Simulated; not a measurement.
# ScCu (Pm-3m): heat capacity C_V against temperature, fitted and tested on a withheld row

System: ScCu (Pm-3m), 1 Sc and 1 Cu in the cell. Cell as run: a = 3.209, b = 3.209, c = 3.209 Å, angles 90.0, 90.0, 90.0°, 2 atoms. From the study “Lattice dynamics of ScCu (Pm-3m)”.

Method: DFT PBEsol, scalar-relativistic, plane waves, PAW; PAW set soft_1. Settings shared by all rows: cutoff 420 eV, 16×16×16 k-mesh, 4×4×4 q-mesh, Methfessel-Paxton occupations, smearing width 0.2 eV, PAW set soft 1. The program's warnings: eigensolver not converged. A phonon run warned that its eigensolver left some bands unconverged in a pass. These are harmonic frequencies at zero temperature: anharmonic shifts, linewidths and thermal expansion are left out.

Harmonic thermodynamic functions per atom, from the density of states. Interpolated from a 4×4×4 q mesh.

The table, with one value held back:

```
temperature (K)  heat capacity C_V (J/mol-atom/K)
              0                              0.00
             50                              8.71
            100                             17.24
            200                             22.48
            300                             23.79
            400                                 ?
            500                             24.52
            600                             24.64
            700                             24.72
            800                             24.77
            900                             24.81
           1000                             24.83
```

Q: Fit the rows given and predict the heat capacity C_V at temperature = 400 K.

**Law.** At high temperature the harmonic heat capacity approaches 3R as C_V = 3R (1 − Θ²/20T² + b/T⁴), a parabola in 1/T², with Θ the second-moment Debye temperature. Only rows above 0.85 × 3R are used. In symbols, C_V = c0 + c1 w + c2 w², w = 10⁴/T², with heat capacity C_V in J/mol-atom/K.

**Fit.** Least squares on 8 rows gives c0 = 24.9383, c1 = -10.7183 and c2 = 3.5387.

```csv
temperature (K),w,computed,fit,computed − fit
200,0.25,22.48,22.480,0.000
300,0.11111,23.79,23.791,-0.001
500,0.04,24.52,24.515,0.005
600,0.027778,24.64,24.643,-0.003
700,0.020408,24.72,24.721,-0.001
800,0.015625,24.77,24.772,-0.002
900,0.012346,24.81,24.807,0.003
1000,0.01,24.83,24.831,-0.001
```

The intercept, 24.94, stands against 3R = 24.94 J/(mol K). From the linear term, Θ = √(−20 × 10⁴ c1 / c0) = 293 K.

**Prediction.** At temperature = 400 K, w = 0.0625, so the law predicts 24.282 J/mol-atom/K. The computed value is 24.28 J/mol-atom/K, within one unit of its last digit of the prediction. The row lies between fitted rows, so this is an interpolation. The miss is of the size of the rounding of the printed values.

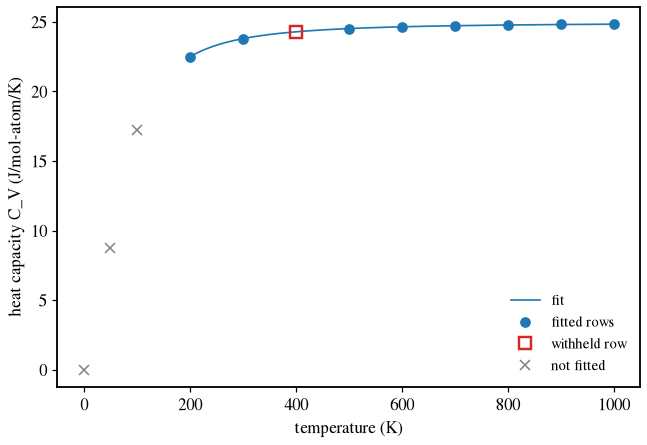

The rows, the fitted law and the withheld row.

Run time: 14 min on 4 threads of Arm Neoverse V1, shared host (DFPT phonons, PBEsol, ScCu, 2 atoms, k-mesh 16×16×16, cutoff 420 eV, q-mesh 4×4×4).

[Logs are printed without paths, hosts, clocks, repeated set-up lines and the standing remarks that a program may print on its own settings, such as how far it seeks lower states.]

[Hosts, paths, dates, database ids (printed as entryN), source tags and the programs' standing remarks are cut or masked in the printed files.]
